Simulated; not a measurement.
## SiC (P6_3mc): the gap up the ladder of methods

Aim: the gap of SiC (P6_3mc) at several levels of theory on one structure, with the time that each takes.

Main program and level: unnamed code; density functionals, hybrids and G0W0, plane waves, PAW.

**Experimental background.**

- Gap 3.33 eV: band gap at cryogenic temperature; bulk crystal (literature value) (quoted in “Silicon carbide diodes for neutron detection”, 2020, arxiv:2009.14696).

Most raw output is cut from this account.

In doubt: masses and optical values from hybrid runs of this build are listed as unsure (step 9), which bears on the screening that GW takes from such a start.

### 1. The structure

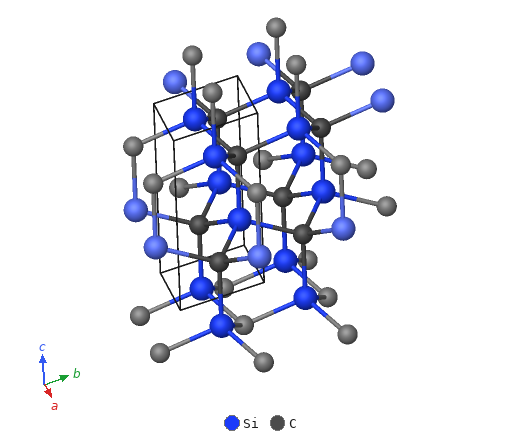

The starting structure, seen slightly off an axis (silicon blue, carbon dark grey). 2×2×1 cells are drawn. Some periodic images of atoms are drawn too.

Structure file:

```cif
data_structure
_symmetry_space_group_name_H-M 'P6_3mc'
_symmetry_Int_Tables_number 186
_cell_length_a 3.0735
_cell_length_b 3.0735
_cell_length_c 5.0452
_cell_angle_alpha 90.000
_cell_angle_beta 90.000
_cell_angle_gamma 120.000
_cell_volume 41.27
loop_
_atom_site_label
_atom_site_type_symbol
_atom_site_symmetry_multiplicity
_atom_site_Wyckoff_symbol
_atom_site_fract_x
_atom_site_fract_y
_atom_site_fract_z
_atom_site_occupancy
Si1 Si 2 b 0.33333 0.66667 0.49960 1
C1 C 2 b 0.33333 0.66667 0.87540 1
```

The cell and positions are those that the Materials Project relaxed with its own functionals (PBE, PBE+U or r2SCAN), kept fixed.

The logs state that the PAW files were generated under PBE.

### 2. LDA on the 12×12×6 mesh

This step: DFT, LDA, plane waves, PAW; PAW set soft_1.

Contents of input.yaml:

```yaml
crystal:
  lattice:
    - [3.0735139282, 0.0, 0.0]
    - [-1.5367569641, 2.6617411407, 0.0]
    - [0.0, 0.0, 5.04524771]
  atoms:
    - { symbol: Si, position: [0.33333333, 0.66666667, 0.4996024] }
    - { symbol: Si, position: [0.66666667, 0.33333333, 0.9996024] }
    - { symbol: C, position: [0.33333333, 0.66666667, 0.8753976] }
    - { symbol: C, position: [0.66666667, 0.33333333, 0.3753976] }
kpoints:
  mp_grid: { grid: [12, 12, 6] }
  band_path:
    path:
      - [0.0, 0.0, 0.0]
      - [0.5, 0.0, 0.0]
      - [0.33333333, 0.33333333, 0.0]
      - [0.0, 0.0, 0.5]
      - [0.5, 0.0, 0.5]
      - [0.33333333, 0.33333333, 0.5]
    npoints: 1
hamiltonian:
  xc: lda
  pseudopotentials: { kind: paw, paw: { folder: soft_1 }, xc_functional: pbe }
scf:
  occupations: { method: fixed }
  n_extra_bands: 5
output:
  eigenvalues: true
```

On the command line:

```sh
$ dft run input.yaml --threads 3 --pin off --max-ram 92160MiB --backend cuda --events-out ev --progress --plain --runs-dir out --devices 1 --max-vram 13GiB
```

Elapsed: 7 s, on 1 × NVIDIA H100 80GB HBM3 (shared by 6 runs) with 3 threads of AMD EPYC 7R13 (Zen 3), shared host; peak memory 0.81 GiB; 4.8 s of CPU time.

Numbers from this step:

| Property | Result |
| --- | --- |
| gap | 2.159 eV |
| valence top at | Γ |
| conduction bottom at | K |
| least direct gap | 3.891 eV |

Over mesh and listed points the gap is 2.159 eV, from k = Γ to k = (0.333, 0.333, 0.000). The least direct gap found is 3.891 eV, at k = (0.500, 0.000, 0.000).

### 3. PBE on the 12×12×6 mesh

Levels along a band path and on the mesh show where this functional puts the band edges.

This step: DFT, PBE, plane waves, PAW; PAW set soft_1.

Contents of input.yaml:

```yaml
crystal:
  lattice:
    - [3.0735139282, 0.0, 0.0]
    - [-1.5367569641, 2.6617411407, 0.0]
    - [0.0, 0.0, 5.04524771]
  atoms:
    - { symbol: Si, position: [0.33333333, 0.66666667, 0.4996024] }
    - { symbol: Si, position: [0.66666667, 0.33333333, 0.9996024] }
    - { symbol: C, position: [0.33333333, 0.66666667, 0.8753976] }
    - { symbol: C, position: [0.66666667, 0.33333333, 0.3753976] }
kpoints:
  mp_grid: { grid: [12, 12, 6] }
  band_path:
    path:
      - [[0.0, 0.0, 0.0], [0.5, 0.0, 0.0], [0.33333333, 0.33333333, 0.0], [0.0, 0.0, 0.0], [0.0, 0.0, 0.5], [0.5, 0.0, 0.5], [0.33333333, 0.33333333, 0.5], [0.0, 0.0, 0.5]]
      - [[0.5, 0.0, 0.5], [0.5, 0.0, 0.0]]
      - [[0.33333333, 0.33333333, 0.5], [0.33333333, 0.33333333, 0.0]]
    npoints: 10
hamiltonian:
  xc: pbe
  pseudopotentials: { kind: paw, paw: { folder: soft_1 } }
scf:
  occupations: { method: fermi_dirac, width: 0.02 }
  n_extra_bands: 5
output:
  eigenvalues: true
  write_density: true
  write_potential: true
  elf: true
  volumetric_format: npy
```

Wall time 4.9 s (1 × NVIDIA H100 80GB HBM3 (shared by 6 runs) with 3 threads); peak memory 0.88 GiB; 6.4 s of CPU time.

This step gave:

| Item | Value |
| --- | --- |
| filled bands | 8 |
| gap | 2.274 eV |
| valence top at | Γ |
| conduction bottom at | K |
| least direct gap | 3.984 eV |

Over mesh and path the gap is 2.274 eV, from k = Γ to k = (0.333, 0.333, 0.000). The least direct gap found is 3.984 eV, at k = (0.500, 0.000, 0.000). PBE against LDA: 2.274 − 2.159 = +0.115 eV, with the same mesh, files and cutoff, and both edges at the same k points.

### 4. r2SCAN on the 12×12×6 mesh

r2SCAN is a meta-GGA: it depends on the kinetic-energy density as well as on the density and its gradient.

This step: DFT, r2SCAN, plane waves, PAW; PAW set soft_1.

Contents of input.yaml:

```yaml
crystal:
  lattice:
    - [3.0735139282, 0.0, 0.0]
    - [-1.5367569641, 2.6617411407, 0.0]
    - [0.0, 0.0, 5.04524771]
  atoms:
    - { symbol: Si, position: [0.33333333, 0.66666667, 0.4996024] }
    - { symbol: Si, position: [0.66666667, 0.33333333, 0.9996024] }
    - { symbol: C, position: [0.33333333, 0.66666667, 0.8753976] }
    - { symbol: C, position: [0.66666667, 0.33333333, 0.3753976] }
kpoints:
  mp_grid: { grid: [12, 12, 6] }
  band_path:
    path:
      - [0.0, 0.0, 0.0]
      - [0.5, 0.0, 0.0]
      - [0.33333333, 0.33333333, 0.0]
      - [0.0, 0.0, 0.5]
      - [0.5, 0.0, 0.5]
      - [0.33333333, 0.33333333, 0.5]
    npoints: 1
hamiltonian:
  xc: r2scan
  pseudopotentials: { kind: paw, paw: { folder: soft_1 } }
scf:
  occupations: { method: fixed }
  n_extra_bands: 5
output:
  eigenvalues: true
```

Elapsed: 5.9 s, on 1 × NVIDIA H100 80GB HBM3 (shared by 6 runs) with 3 threads; peak memory 0.86 GiB; 6 s of CPU time.

Numbers from this step:

```yaml
gap: 2.648 eV
valence_top_at: Γ
conduction_bottom_at: K
least_direct_gap: 4.482 eV
```

Over mesh and listed points the gap is 2.648 eV, from k = Γ to k = (0.333, 0.333, 0.000). The least direct gap found is 4.482 eV, at k = (0.500, 0.000, 0.000). r2SCAN against PBE: 2.648 − 2.274 = +0.374 eV. The runs also differ in plane-wave cutoff (420 eV and 500 eV), so how much of this comes from the functional alone is not known.

### 5. HSE06 on the 6×6×4 mesh

HSE06 mixes in a quarter of exact exchange at short range.

This step: DFT, HSE06, plane waves, PAW; PAW set soft_1.

Edit input.yaml of step 4 so:

```diff
@@ -11,3 +11,3 @@
 kpoints:
-  mp_grid: { grid: [12, 12, 6] }
+  mp_grid: { grid: [6, 6, 4] }
   band_path:
@@ -22,3 +22,3 @@
 hamiltonian:
-  xc: r2scan
+  xc: hse06
   pseudopotentials: { kind: paw, paw: { folder: soft_1 } }
```

Elapsed: 13 s, on 1 × NVIDIA H100 80GB HBM3 (shared by 6 runs) with 3 threads; peak memory 1.2 GiB.

Numbers from this step:

- gap: 3.158 eV
- valence top at: Γ
- conduction bottom at: K
- least direct gap: 5.067 eV
- exact-exchange fraction: 0.25

Over mesh and listed points the gap is 3.158 eV, from k = Γ to k = (0.333, 0.333, 0.000). The least direct gap found is 5.067 eV, at k = (0.500, 0.000, 0.000). HSE06 against PBE: 3.158 − 2.274 = +0.884 eV. The runs also differ in mesh (12×12×6 and 6×6×4), so how much of this comes from the functional alone is not known.

### 6. PBE0 on the 6×6×4 mesh

PBE0 mixes in a quarter of exact exchange at all distances.

This step: DFT, PBE0, plane waves, PAW; PAW set soft_1.

Edit input.yaml of step 5 so:

```diff
@@ -22,3 +22,3 @@
 hamiltonian:
-  xc: hse06
+  xc: pbe0
   pseudopotentials: { kind: paw, paw: { folder: soft_1 } }
```

Wall time 17 s (1 × NVIDIA H100 80GB HBM3 (shared by 6 runs) with 3 threads); peak memory 1.2 GiB; 13 s of CPU time.

This step gave:

```
gap                     : 3.882 eV
valence top at          : Γ
conduction bottom at    : K
least direct gap        : 5.804 eV
exact-exchange fraction : 0.25
```

Over mesh and listed points the gap is 3.882 eV, from k = Γ to k = (0.333, 0.333, 0.000). The least direct gap found is 5.804 eV, at k = (0.500, 0.000, 0.000). PBE0 against HSE06: 3.882 − 3.158 = +0.724 eV, with the same mesh, files and cutoff, and both edges at the same k points.

### 7. DDH-PBE0 on the 6×6×4 mesh

The input asks for a share of exact exchange of one over the crystal's ε∞, which the program works out first.

This step: DFT, dielectric-dependent PBE0 (fraction 1/eps_inf of PBE), plane waves, PAW; PAW set soft_1.

Edit input.yaml of step 6 so:

```diff
@@ -10,2 +10,3 @@
     - { symbol: C, position: [0.66666667, 0.33333333, 0.3753976] }
+  host: atoms
 kpoints:
@@ -22,3 +23,6 @@
 hamiltonian:
-  xc: pbe0
+  xc:
+    exchange: pbe
+    correlation: pbe
+    exx: { coeff: inverse_dielectric }
   pseudopotentials: { kind: paw, paw: { folder: soft_1 } }
```

Run time: 38 s. Hardware: 1 × NVIDIA H100 80GB HBM3 (shared by 6 runs) with 3 threads; peak memory 1.3 GiB.

Numbers from this step:

| Item | Value |
| --- | --- |
| gap | 3.178 eV |
| valence top at | Γ |
| conduction bottom at | K |
| least direct gap | 5.010 eV |
| exact-exchange fraction | 0.1423 |

Over mesh and listed points the gap is 3.178 eV, from k = Γ to k = (0.333, 0.333, 0.000). The least direct gap found is 5.010 eV, at k = (0.500, 0.000, 0.000). DDH-PBE0 against PBE0: 3.178 − 3.882 = −0.704 eV, with the same mesh, files and cutoff, and both edges at the same k points.

### 8. G0W0@PBE, 6×6×4 mesh, 265 empty bands, screening to 200 eV, PAW set soft_1 files

G0W0 replaces the xc potential by a self-energy built once from the orbitals of the start. Levels are corrected in the window of bands that the input names, at points of the mesh.

This step: G0W0 on PBE, plane waves, PAW; PAW set soft_1.

Contents of input.yaml:

```yaml
crystal:
  lattice:
    - [3.0735139282, 0.0, 0.0]
    - [-1.5367569641, 2.6617411407, 0.0]
    - [0.0, 0.0, 5.04524771]
  atoms:
    - { symbol: Si, position: [0.33333333, 0.66666667, 0.4996024] }
    - { symbol: Si, position: [0.66666667, 0.33333333, 0.9996024] }
    - { symbol: C, position: [0.33333333, 0.66666667, 0.8753976] }
    - { symbol: C, position: [0.66666667, 0.33333333, 0.3753976] }
kpoints:
  mp_grid: { grid: [6, 6, 4] }
hamiltonian:
  xc: pbe
  pseudopotentials: { kind: paw, paw: { folder: soft_1 } }
scf:
  occupations: { method: fixed }
gw:
  n_empty_bands: 265
  ecut_chi: 200.0
  qp_bands: [v2, c2]
  qp_kpoints: band_edges
  screening: { model: contour_deformation }
```

Elapsed: 13 s, on 1 × NVIDIA H100 80GB HBM3 (shared by 6 runs) with 3 threads; peak memory 1.3 GiB; 19 s of CPU time.

This step gave:

```yaml
bands_summed: 273
rpa_eps_infinity_on_this_mesh_eigenvalues: 6.814, 6.932, 6.932
plane_waves_in_the_screening_matrix: 263
g0w0_gap_over_the_corrected_points: 3.152 eV
k_of_the_valence_top: 0, 0, 0
k_of_the_conduction_bottom: 0.3333, 0.3333, 0
starting_gap_on_the_mesh: 2.271 eV
z_at_the_valence_top: 0.7889
z_at_the_conduction_bottom: 0.8216
least_direct_g0w0_gap_over_the_corrected_points: 5.039 eV
```

Over 12 of 21 irreducible mesh points the G0W0 gap is 3.152 eV, from k = Γ to k = (0.333, 0.333, 0.000). The PBE gap of this run on the mesh is 2.271 eV. The two states that bound the G0W0 gap lie that far apart at the start, so the correction of the gap is 3.152 − 2.271 = +0.881 eV.

### 9. G0W0@HSE06, 6×6×4 mesh, 123 empty bands, screening to 120 eV, PAW set soft_1 files

This step: G0W0 on HSE06, plane waves, PAW; PAW set soft_1.

Edit input.yaml of step 8 so:

```diff
@@ -13,3 +13,3 @@
 hamiltonian:
-  xc: pbe
+  xc: hse06
   pseudopotentials: { kind: paw, paw: { folder: soft_1 } }
@@ -18,4 +18,4 @@
 gw:
-  n_empty_bands: 265
-  ecut_chi: 200.0
+  n_empty_bands: 123
+  ecut_chi: 120
   qp_bands: [v2, c2]
```

Run time: 28 s. Hardware: 1 × NVIDIA H100 80GB HBM3 (shared by 6 runs) with 3 threads; peak memory 1.4 GiB.

This step gave:

```yaml
bands_summed: 131
rpa_eps_infinity_on_this_mesh_eigenvalues: 5.676, 5.696, 5.696
plane_waves_in_the_screening_matrix: 135
g0w0_gap_over_the_corrected_points: 3.373 eV
k_of_the_valence_top: 0, 0, 0
k_of_the_conduction_bottom: 0.3333, 0.3333, 0
starting_gap_on_the_mesh: 3.158 eV
z_at_the_valence_top: 0.8131
z_at_the_conduction_bottom: 0.8406
least_direct_g0w0_gap_over_the_corrected_points: 5.365 eV
```

Over 12 of 21 irreducible mesh points the G0W0 gap is 3.373 eV, from k = Γ to k = (0.333, 0.333, 0.000). The HSE06 gap of this run on the mesh is 3.158 eV. The two states that bound the G0W0 gap lie that far apart at the start, so the correction of the gap is 3.373 − 3.158 = +0.215 eV. G0W0@HSE06 against G0W0@PBE with 131 bands (a further run, in the table below): 3.373 − 2.988 = +0.385 eV, with the same mesh, files and cutoffs, and both edges at the same k points.

### 10. G0W0@r2SCAN, 6×6×4 mesh, 123 empty bands, screening to 120 eV, PAW set soft_1 files

This step: G0W0 on r2SCAN, plane waves, PAW; PAW set soft_1.

Edit input.yaml of step 9 so:

```diff
@@ -13,3 +13,3 @@
 hamiltonian:
-  xc: hse06
+  xc: r2scan
   pseudopotentials: { kind: paw, paw: { folder: soft_1 } }
```

Run time: 21 s. Hardware: 1 × NVIDIA H100 80GB HBM3 (shared by 6 runs) with 3 threads; peak memory 1.2 GiB.

This step gave:

```yaml
bands_summed: 131
rpa_eps_infinity_on_this_mesh_eigenvalues: 6.204, 6.248, 6.248
plane_waves_in_the_screening_matrix: 135
g0w0_gap_over_the_corrected_points: 3.158 eV
k_of_the_valence_top: 0, 0, 0
k_of_the_conduction_bottom: 0.3333, 0.3333, 0
starting_gap_on_the_mesh: 2.645 eV
z_at_the_valence_top: 0.8021
z_at_the_conduction_bottom: 0.8313
least_direct_g0w0_gap_over_the_corrected_points: 5.137 eV
```

Over 12 of 21 irreducible mesh points the G0W0 gap is 3.158 eV, from k = Γ to k = (0.333, 0.333, 0.000). The r2SCAN gap of this run on the mesh is 2.645 eV. The two states that bound the G0W0 gap lie that far apart at the start, so the correction of the gap is 3.158 − 2.645 = +0.513 eV. G0W0@r2SCAN against G0W0@HSE06 with 131 bands: 3.158 − 3.373 = −0.215 eV. The runs also differ in plane-wave cutoff (420 eV and 500 eV), so how much of this comes from the start alone is not known.

(Continued in part 2 of 2.)

[Paths, hosts, dates, memory and timing lines, banners, echoed tables and standing remarks are left out of the program output.]

[Logs are printed without paths, hosts, clocks, repeated set-up lines and the standing remarks that a program may print on its own settings, such as how far it seeks lower states.]

[Runs of the session that timed out or met a known fault of the program may be left out.]

[Cells called generated may have been cut or substituted from an entry of the Crystallography Open Database or the Materials Project.]

[Hosts, paths, dates, database ids (printed as entryN), source tags and the programs' standing remarks are cut or masked in the printed files.]

[Where an RPA ε∞ is given, it is that of the G0W0 mesh and is not shown converged in it. Names of k-points follow the symmetry that the program found, which can be lower than the space group named. Band edges on a path are those of the sampled points; other points can move an edge, and change direct to indirect where valleys lie close.]

[Hybrid gaps are those of their k-mesh and are not shown converged in it.]
